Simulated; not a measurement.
# Deformation potentials of MoS2 (P-6m2) by GW

Aim: how the gap of MoS2 (P-6m2) follows strain, by a semilocal functional, a hybrid and G0W0.

Method: a semilocal functional, HSE06 and G0W0, plane waves, PAW.

### Step 1. The structure

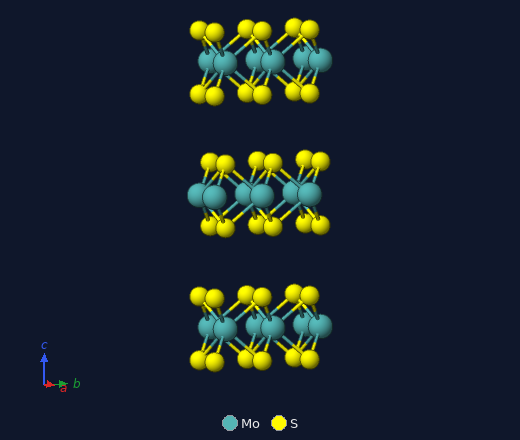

Start, viewed from the side, with the c axis up; molybdenum teal, sulfur yellow. 2×3×1 cells are drawn.

The start is the Materials Project's (PBE, PBE+U or r2SCAN) relaxed structure. This is not the form that MoS2 usually takes at ambient conditions.

### Step 2. Unstrained: relaxing the ions

Gaps follow bond lengths, so the structure is brought to rest first.

This step: DFT, LDA, plane waves, PAW; PAW set soft_1.

Input file input.yaml:

```yaml
crystal:
  lattice:
    - [3.1840155185, 0.0, 0.0]
    - [-1.5920077592, 2.757438325, 0.0]
    - [0.0, 0.0, 28.3873198]
  atoms:
    - { symbol: Mo, position: [0.66666667, 0.33333333, 0.0] }
    - { symbol: Mo, position: [0.33333333, 0.66666667, 0.77183523] }
    - { symbol: Mo, position: [0.33333333, 0.66666667, 0.22816477] }
    - { symbol: S, position: [0.33333333, 0.66666667, 0.05466588] }
    - { symbol: S, position: [0.66666667, 0.33333333, 0.82650691] }
    - { symbol: S, position: [0.66666667, 0.33333333, 0.28281249] }
    - { symbol: S, position: [0.33333333, 0.66666667, 0.94533412] }
    - { symbol: S, position: [0.66666667, 0.33333333, 0.71718751] }
    - { symbol: S, position: [0.66666667, 0.33333333, 0.17349309] }
kpoints:
  mp_grid: { grid: [9, 9, 2] }
hamiltonian:
  xc: lda
  pseudopotentials: { kind: paw, paw: { folder: soft_1 }, xc_functional: pbe }
scf:
  occupations: { method: fermi_dirac, width: 0.02 }
relax:
  f_tol: 0.01
output:
  write_density: true
  write_potential: true
  elf: true
  volumetric_format: npy
```

Launch:

```sh
$ dft run input.yaml --threads 3 --pin off --max-ram 92160MiB --backend cuda --events-out ev --progress --plain --runs-dir out --devices 1 --max-vram 13GiB
```

Numbers of over 12 decimals in the logs are rounded to 6 here.

Output:

```text
GPUs: using 1 of 1 available (devices: 1).
Engine: dft, x86_64-unknown-linux-gnu
Pseudopotentials: kind: paw
Pseudopotential: Mo, paw, valence charge 14, recommended cutoff 420 eV (normal), soft_1/Mo.paw
Pseudopotential: S, paw, valence charge 6, recommended cutoff 420 eV (normal), soft_1/S.paw
Functional definition: SPW92
  exchange = slater_x
  correlation = pw_c
device memory: the entry about to start is reckoned to put 3.3 GiB on a device that reports 49.9 GiB free (of which the cap on the GPU budget leaves the run 13.0 GiB)
GPU FFT provider: cuFFT
GPU libraries: cuBLAS 13.8.2, cuFFT 12.4.0, cuSOLVER 12.3.4
Crystal: 9 atoms, lattice volume = 249.233 Å³
Basis set: ecut = 420 eV, 4895 PW (Γ)
Bands: 48, of which v1, the nominal top of the filled ones, is band 39 counted from 1 (38 counted from 0)
Symmetry: 12 space group operations
Space group: P-6m2 (ITA 187), of the structure as read, at distance tolerance 6.3e-5 Å
k-points: 24 of 162 (time reversal used)
Non-local potential: Mo, projectors of the file, l = 0: 3, l = 1: 2, l = 2: 2, l = 3: 1
Non-local potential: S, projectors of the file, l = 0: 2, l = 1: 2, l = 2: 1
PAW form: soft (Blöchl's): semilocal exchange-correlation on the pseudo side does not see the compensation charge
PAW frozen core: Mo, regenerated for the run's functional, and the local potential with it (the file was generated under x = pbe(κ = 0.804, μ = 0.219515), c = pbe(β = 0.066725))
PAW frozen core: S, regenerated for the run's functional, and the local potential with it (the file was generated under x = pbe(κ = 0.804, μ = 0.219515), c = pbe(β = 0.066725))
PAW one-centre angular grid: Mo, 590 points (default); XC on 64 Gauss nodes
PAW one-centre angular grid: S, 110 points (default); XC on 64 Gauss nodes
Initial density: superposition of atomic densities (neutral atoms: chi_scale 0, normalization atom)
Initial wavefunctions: pseudopotential atomic-orbital guess
GPU buffer pool allocated for 110592 grid points (all kernels)
GPU transforms: local potential and band sums: pruned to the plane-wave sphere, on 24×24×192
Functional: x = slater, c = lda
SCF iter   1: F=—  HF=-19759.001621 eV  |F-HF|=—  |Δ(HF+E_count)|=         —  Δρ=7.07e-2  dr2=1.89e1  ethr=3.10e-3  ⟨swp⟩=12.2  Hψ=6682  notcnv=0
preconditioner: auto → Resta (q_TF=auto, 2.248 Å⁻¹)  ε∞=5.1  [insulator: Δε(μ)=1.271 eV  Ē_g=8.558 eV  σ=0.020 eV  W_gap=1.00  n_scr=20 (ndim 8)  ℏωp=17.3 eV  f_vac=0.320  D(μ)=0.00/eV (n_scr^D=0)  ε∞_Penn≈5.1  vacuum switching on, ρ_ref=5.3e-3 e/Å³]
SCF iter   2: F=—  HF=-19755.293796 eV  |F-HF|=—  |Δ(HF+E_count)|=    3.71e0  Δρ=2.85e-2  dr2=5.28e0  ethr=3.10e-3  ⟨swp⟩=4.0  Hψ=2977  notcnv=0  defer=24
[...]
NSCF: frozen V_eff on 24 k-points, pencils in batches of 32, up to order 192
[...]
WARN: The output density's exchange-correlation potential varies sharply where the density is thin. Do not read a vacuum level from v_tot or v_xc, or from such a field of the output density. On a cell that repeats whose density bears no net charge and no dipole along the vacuum's axis use v_es (v_loc + v_h of the components); under efield.dipole_correction with no amplitude use v_es + v_field, which holds any externa [...]
SCF converged after 7 iterations
Free energy (F): -19754.526159 eV
Harris-Foulkes:  -19754.526159 eV  (|F-HF|=4.49e-9)
Internal energy: -19754.526159 eV  (E = F + TS)
E sigma→0 (E₀):  -19754.526159 eV
Fermi energy:    5.403247 eV
--- Per-component energies (eV) ---
  E_band       = -934.652806
  E_kinetic    = 1907.402247
  E_local      = -50262.614511  (includes V_loc(G=0)·N_el)
  E_nonlocal   = 672.672050
  E_hartree    = 24228.063245
  E_xc         = -1056.730663
  E_vxc        = -1158.215443  (∫ρ·V_xc dr)
  E_paw        = -12760.399509  (= ΣΔE_a)
  E_vpaw       = -550.045187  (= ΣTr[D̂ρ^β])
  E_aug_tail   = 0.000114  (compensation charges beyond the density's cutoff)
  E_ewald      = 17514.743236
  E_core_change = 2.337633  (= ΣΔE_core)
  E_smearing   = -0.000000  (= −TS)
  E_closure    = -0.000000  (closes the sum)
  Σ components = -19754.526159   (vs F -19754.526159, Δ=0.00e0)
--- Forces (eV/Å), atoms counted from 1 ---
  atom   1  Mo    -0.00000000     0.00000000     0.00000000
  atom   2  Mo     0.00000000    -0.00000000    -0.00070518
  atom   3  Mo     0.00000000    -0.00000000     0.00070518
  atom   4  S      0.00000000     0.00000000     0.00000876
  atom   5  S      0.00000000    -0.00000000    -0.00100427
  atom   6  S     -0.00000000    -0.00000000     0.00092987
  atom   7  S      0.00000000     0.00000000    -0.00000876
  atom   8  S     -0.00000000    -0.00000000    -0.00092987
  atom   9  S      0.00000000    -0.00000000     0.00100427
  max |Σ_I F_I| component: 5.09e-17 eV/Å
--- Band table (eV; the first three rows and the last of 24) ---
  k-point 0: bands = [... 35 lower, 3.4148, 4.0840, 4.7329, 5.0483, 6.9698, 6.9698, 6.9901, 6.9901, ... 5 higher]
  k-point 1: bands = [... 35 lower, 3.4148, 4.0840, 4.7329, 5.0483, 6.9698, 6.9698, 6.9901, 6.9901, ... 5 higher]
  k-point 2: bands = [... 35 lower, 3.6451, 4.0421, 4.4961, 4.6499, 6.7892, 6.8117, 6.8434, 6.8871, ... 5 higher]
  k-point 23: bands = [... 35 lower, 2.3170, 4.0832, 4.1574, 4.2271, 5.7923, 5.7949, 5.7951, 6.8783, ... 5 higher]
--- Relaxed structure (9 steps of the walk, 7 accepted, 0 SCFs on fresh bases) ---
  F+E_penalty+E_count = -19754.52615851 eV   max|allowed force component| = 1.004e-3 eV/Å
  atoms:
    - { symbol: Mo, position: [0.666667, 0.333333, -1.0863839446304438e-19] }
    - { symbol: Mo, position: [0.333333, 0.666667, 0.789339] }
    - { symbol: Mo, position: [0.333333, 0.666667, 0.210661] }
    - { symbol: S, position: [0.333333, 0.666667, 0.054000] }
    - { symbol: S, position: [0.666667, 0.333333, 0.843357] }
    - { symbol: S, position: [0.666667, 0.333333, 0.264572] }
    - { symbol: S, position: [0.333333, 0.666667, 0.946000] }
    - { symbol: S, position: [0.666667, 0.333333, 0.735428] }
    - { symbol: S, position: [0.666667, 0.333333, 0.156643] }
```

It took 16 s on 1 × NVIDIA H100 80GB HBM3 (shared by 6 runs) with 3 threads of AMD EPYC 7R13 (Zen 3), shared host; peak memory 1.1 GiB.

Step by step:

| step | energy less that of the first step (eV) | largest force component (eV/Å) |
| --- | --- | --- |
| 1 | 0.0000 | 0.3945 |
| 2 | -0.0431 | 0.1888 |
| 3 | -0.0722 | 0.0851 |
| 4 | -0.0783 | 0.0362 |
| 5 | -0.0801 | 0.0127 |
| 6 | -0.0800 | 0.0391 |
| 7 | -0.0801 | 0.0126 |
| 8 | -0.0800 | 0.0390 |
| 9 | -0.0801 | 0.0010 |

Relaxation steps 6, 8 were tried and not accepted.

Forces are held to the 12 operations that the run works with; a distortion that breaks them can't arise in this run.

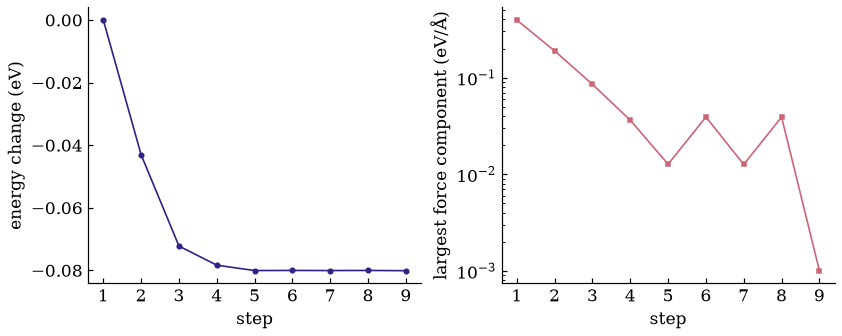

Energy and largest force along the relaxation.

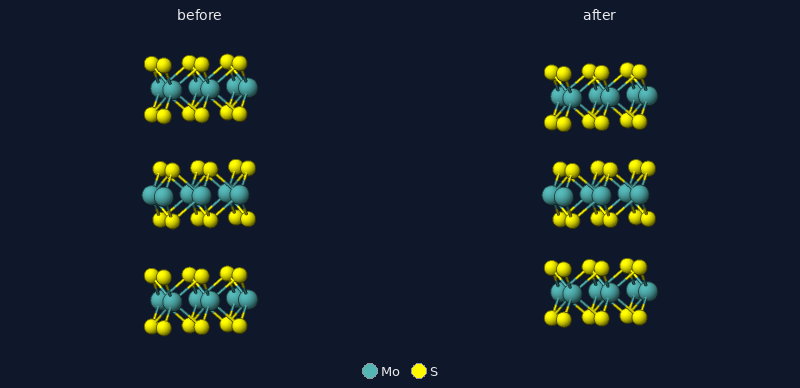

Before and after, at one scale.

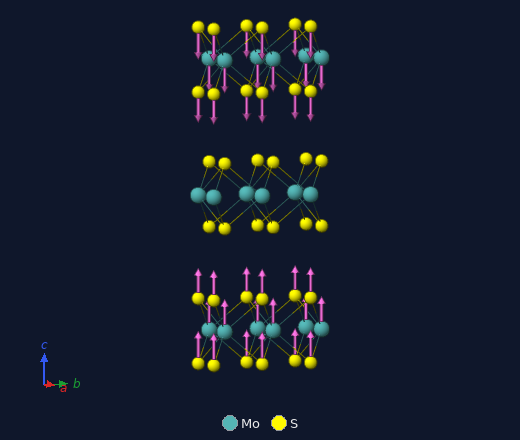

Displacements in the relaxation, exaggerated; the longest in the cell stands for 0.52 Å. 2×3×1 cells are drawn.

The atoms that moved most (Å):

| atom | dx | dy | dz | length |
| --- | --- | --- | --- | --- |
| S8 | 0.000 | 0.000 | 0.518 | 0.518 |
| S6 | 0.000 | 0.000 | -0.518 | 0.518 |
| Mo2 | 0.000 | 0.000 | 0.497 | 0.497 |
| Mo3 | 0.000 | 0.000 | -0.497 | 0.497 |
| S5 | 0.000 | 0.000 | 0.478 | 0.478 |
| S9 | 0.000 | 0.000 | -0.478 | 0.478 |
| S7 | 0.000 | 0.000 | 0.019 | 0.019 |
| S4 | 0.000 | 0.000 | -0.019 | 0.019 |

### Step 3. Unstrained: LDA

Input file input.yaml:

```yaml
crystal:
  lattice:
    - [3.1840155185, 0.0, 0.0]
    - [-1.5920077592, 2.757438325, 0.0]
    - [0.0, 0.0, 28.3873198]
  atoms:
    - { symbol: Mo, position: [0.6666666667, 0.3333333333, 0.0] }
    - { symbol: Mo, position: [0.3333333333, 0.6666666667, 0.7893385605] }
    - { symbol: Mo, position: [0.3333333333, 0.6666666667, 0.2106614395] }
    - { symbol: S, position: [0.3333333333, 0.6666666667, 0.0540000712] }
    - { symbol: S, position: [0.6666666667, 0.3333333333, 0.843356635] }
    - { symbol: S, position: [0.6666666667, 0.3333333333, 0.2645720839] }
    - { symbol: S, position: [0.3333333333, 0.6666666667, 0.9459999288] }
    - { symbol: S, position: [0.6666666667, 0.3333333333, 0.7354279161] }
    - { symbol: S, position: [0.6666666667, 0.3333333333, 0.156643365] }
kpoints:
  mp_grid: { grid: [12, 12, 2] }
  band_path:
    path:
      - [0.0, 0.0, 0.0]
      - [0.5, 0.0, 0.0]
      - [0.33333333, 0.33333333, 0.0]
      - [0.0, 0.0, 0.5]
      - [0.5, 0.0, 0.5]
      - [0.33333333, 0.33333333, 0.5]
    npoints: 1
hamiltonian:
  xc: lda
  pseudopotentials: { kind: paw, paw: { folder: soft_1 }, xc_functional: pbe }
scf:
  occupations: { method: fermi_dirac, width: 0.02 }
  n_extra_bands: 7
output:
  eigenvalues: true
  forces: true
  stress: true
```

Output:

```text
[...]
GPUs: using 1 of 1 available (devices: 1).
[...]
GPU FFT provider: cuFFT
GPU libraries: cuBLAS 13.8.2, cuFFT 12.4.0, cuSOLVER 12.3.4
Crystal: 9 atoms, lattice volume = 249.233 Å³
Basis set: ecut = 420 eV, 4895 PW (Γ)
Bands: 46, of which v1, the nominal top of the filled ones, is band 39 counted from 1 (38 counted from 0)
Symmetry: 12 space group operations
[...]
k-points: 38 of 288 (time reversal used)
[...]
GPU buffer pool allocated for 110592 grid points (all kernels)
[...]
SCF iter   1: F=—  HF=-19759.012364 eV  |F-HF|=—  |Δ(HF+E_count)|=         —  Δρ=7.05e-2  dr2=1.86e1  ethr=3.10e-3  ⟨swp⟩=8.6  Hψ=8955  notcnv=0
[...]
SCF iter  12: F=-19754.526440 eV  HF=-19754.526440 eV  |F-HF|=1.03e-9  |Δ(HF+E_count)|=   1.25e-8  Δρ=8.75e-7  dr2=4.88e-9  ethr=1.28e-10  ⟨swp⟩=14.1  Hψ=8466  notcnv=0
SCF 1 converged in 12 iterations: F = -19754.526440 eV  dr2 = 4.88e-9
[...]
NSCF: frozen V_eff on 6 k-points
SCF converged after 12 iterations
Free energy (F): -19754.526440 eV
[...]
Internal energy: -19754.526440 eV  (E = F + TS)
E sigma→0 (E₀):  -19754.526440 eV
Fermi energy:    5.403144 eV
[...]
--- Forces (eV/Å), atoms counted from 1 ---
  atom   1  Mo    -0.00000000     0.00000000     0.00000000
  atom   2  Mo     0.00000000    -0.00000000    -0.00081837
  atom   3  Mo     0.00000000    -0.00000000     0.00081837
  atom   4  S      0.00000000     0.00000000    -0.00038451
  atom   5  S     -0.00000000    -0.00000000    -0.00139534
  atom   6  S      0.00000000    -0.00000000     0.00051170
  atom   7  S      0.00000000     0.00000000     0.00038451
  atom   8  S      0.00000000    -0.00000000    -0.00051170
  atom   9  S     -0.00000000    -0.00000000     0.00139534
  max |Σ_I F_I| component: 5.55e-17 eV/Å
--- Stress (GPa, compression-positive) ---
       -3.513466       0.000000       0.000000
        0.000000      -3.513466       0.000000
        0.000000       0.000000       0.020962
  P = ⅓ Tr σ = -2.3353 GPa (-23.353 kbar)
--- Band table (eV; the first three rows and the last of 38) ---
  k-point 0: bands = [... 35 lower, 3.4147, 4.0839, 4.7328, 5.0482, 6.9696, 6.9696, 6.9900, 6.9900, ... 3 higher]
  k-point 1: bands = [... 35 lower, 3.4147, 4.0839, 4.7328, 5.0482, 6.9696, 6.9696, 6.9900, 6.9900, ... 3 higher]
  k-point 2: bands = [... 35 lower, 3.5966, 4.0676, 4.6080, 4.8218, 6.8549, 6.8713, 6.8877, 7.0712, ... 3 higher]
  k-point 37: bands = [... 35 lower, 2.3169, 4.0830, 4.1572, 4.2269, 5.7922, 5.7948, 5.7951, 6.8782, ... 3 higher]
```

The job ended after 17 s (1 × NVIDIA H100 80GB HBM3 (shared by 6 runs) with 3 threads; peak memory 0.93 GiB).

The column dr2 measures how far the density is from self-consistency, as an energy; F and HF (Harris–Foulkes) agree once it is small.

This step gave:

```
pressure             : -2.335 GPa
gap                  : 0.7440 eV
valence top at       : Γ
conduction bottom at : K
least direct gap     : 1.565 eV
```

The gap is indirect, with the least direct gap 0.82 eV higher.

### Step 4. Unstrained: G0W0

Now the one-shot GW correction: screening in the RPA, then the self-energy of the levels asked for. This step takes PAW set soft_1 files.

This step: G0W0 on LDA, plane waves, PAW; PAW set soft_1.

input.yaml, the sections that differ from step 3:

```yaml
kpoints:
  mp_grid: { grid: [6, 6, 1] }
scf:
  occupations: { method: fixed }
gw:
  n_empty_bands: 937
  ecut_chi: 140
  qp_bands: [v3, c3]
  qp_kpoints: band_edges
  screening: { model: contour_deformation }
# crystal, hamiltonian: as in step 3
# output: removed
```

Output:

```text
GPUs: using 1 of 1 available (devices: 1).
[...]
GPU FFT provider: cuFFT
GPU libraries: cuBLAS 13.8.2, cuFFT 12.4.0, cuSOLVER 12.3.4
Crystal: 9 atoms, lattice volume = 249.233 Å³
Basis set: ecut = 420 eV, 4895 PW (Γ)
Bands: 48, of which v1, the nominal top of the filled ones, is band 39 counted from 1 (38 counted from 0)
Symmetry: 12 space group operations
[...]
k-points: 7 of 36 (time reversal used)
[...]
GPU buffer pool allocated for 110592 grid points (all kernels)
[...]
SCF iter   1: F=—  HF=-19759.004951 eV  |F-HF|=—  |Δ(HF+E_count)|=         —  Δρ=7.04e-2  dr2=1.86e1  ethr=3.10e-3  ⟨swp⟩=5.7  Hψ=1494  notcnv=0  defer=27
[...]
SCF iter  11: F=-19754.524279 eV  HF=-19754.524279 eV  |F-HF|=1.88e-8  |Δ(HF+E_count)|=   2.50e-8  Δρ=4.51e-6  dr2=7.56e-8  ethr=1.28e-10  ⟨swp⟩=12.4  Hψ=1571  notcnv=0
SCF 1 converged in 11 iterations: F = -19754.524279 eV  dr2 = 7.56e-8
[...]
G₀W₀ screening: q 1/7
[... further progress lines ...]
SCF converged after 11 iterations
Free energy (F): -19754.524279 eV
[...]
Internal energy: -19754.524279 eV  (E = F + TS)
E sigma→0 (E₀):  -19754.524279 eV
Fermi energy:    5.047478 eV
[...]
--- Band table (eV; the first three rows and the last of 7) ---
  k-point 0: bands = [... 35 lower, 3.4145, 4.0834, 4.7321, 5.0475, 6.9695, 6.9695, 6.9900, 6.9900, ... 5 higher]
  k-point 1: bands = [... 35 lower, 3.6173, 3.9194, 4.1595, 4.2037, 6.5154, 6.6400, 6.7643, 6.7678, ... 5 higher]
  k-point 2: bands = [... 35 lower, 2.9113, 3.1612, 3.2997, 3.3719, 6.3704, 6.4043, 6.4507, 6.5225, ... 5 higher]
  k-point 6: bands = [... 35 lower, 2.3169, 4.0844, 4.1586, 4.2283, 5.7916, 5.7941, 5.7944, 6.8783, ... 5 higher]
--- G₀W₀: contour deformation, 8 samples at zero and on the imaginary axis and 2 off it, 36 q-points, 937 empty bands' worth ---
  eigenvalues of the whole cell's RPA ε∞ on this k-mesh (on a slab, of 1 + 4πα/V) = 2.1428, 10.5089, 10.5089; static W/v taken at q = 0 is 0.209120
  bands read: the sum over 976 bands ends inside a degenerate multiplet in 1 slot, whose members it reads at an even weight; the widest, k=0: bands 976 to 977 (counted from 1) at 1/2 each
  gw.qp_kpoints: band_edges: 7 of 7 stored k-points solved, in 1 pass; an edge of the gap read off the rows below is read off those points alone
    ik  band        ε_KS         Σx   Σc(E_QP)       V_xc       Z   E_QP_lin       E_QP  E_QP is
     0    37      4.0834   -18.5829     0.8254   -17.7743  0.7227     4.1001     4.1001  root
     0    38      4.7321   -19.1390     0.6733   -18.4217  0.7302     4.6882     4.6882  root
     0    39      5.0475   -19.5552     0.3754   -19.2029  0.7302     5.0706     5.0706  root
     0    40      6.9695   -13.7068    -4.4069   -18.6156  0.7330     7.4781     7.4714  root
     0    41      6.9695   -13.7068    -4.4069   -18.6156  0.7330     7.4781     7.4714  root
     0    42      6.9900   -13.6524    -4.3998   -18.5658  0.7281     7.5104     7.5035  root
     1    37      3.9194   -19.1320     0.9553   -18.1959  0.7213     3.9386     3.9386  root
     1    38      4.1595   -19.2151     0.9336   -18.2398  0.7263     4.1179     4.1179  root
[...]
6    39      4.2283   -19.4811     0.3009   -19.3249  0.7287     4.3728     4.3731  root
     6    40      5.7916   -16.0396    -3.9974   -20.6305  0.7264     6.3932     6.3851  root
     6    41      5.7941   -16.0317    -3.9892   -20.6312  0.7218     6.4134     6.4044  root
     6    42      5.7944   -16.0287    -3.9891   -20.6278  0.7219     6.4135     6.4044  root
```

It took 71 s on 1 × NVIDIA H100 80GB HBM3 (shared by 6 runs) with 3 threads; peak memory 2.9 GiB; 1.9 min of CPU time.

Numbers from this step:

| Property | Result |
| --- | --- |
| bands summed | 976 |
| RPA ε∞ on this mesh (eigenvalues) | 2.143, 10.51, 10.51 |
| plane waves in the screening matrix | 889 |
| q-points in the mesh | 36 |
| G0W0 gap on the mesh | 1.315 eV |
| k of the valence top | 0, 0, 0 |
| k of the conduction bottom | 0.3333, 0.3333, 0 |
| starting gap on the mesh | 0.7441 eV |
| Z at the valence top | 0.7302 |
| Z at the conduction bottom | 0.7264 |
| least direct G0W0 gap on the computed points | 2.012 eV |

The gap on the mesh goes from 0.74 eV to 1.31 eV, a correction of +0.57 eV. Between the two edge states, bare exchange in place of the xc potential would open the gap by 4.94 eV, and correlation takes back 4.37 eV.

[end of part 1 of 5]

[Paths, hosts, dates, memory and timing lines, banners, echoed tables and standing remarks are left out of the program output.]

[Logs are printed without paths, hosts, clocks, repeated set-up lines and the standing remarks that a program may print on its own settings, such as how far it seeks lower states.]

[Runs of the session that timed out or met a known fault of the program may be left out.]

[Cells called generated may have been cut or substituted from an entry of the Crystallography Open Database or the Materials Project.]

[Hosts, paths, dates, database ids (printed as entryN), source tags and the programs' standing remarks are cut or masked in the printed files.]
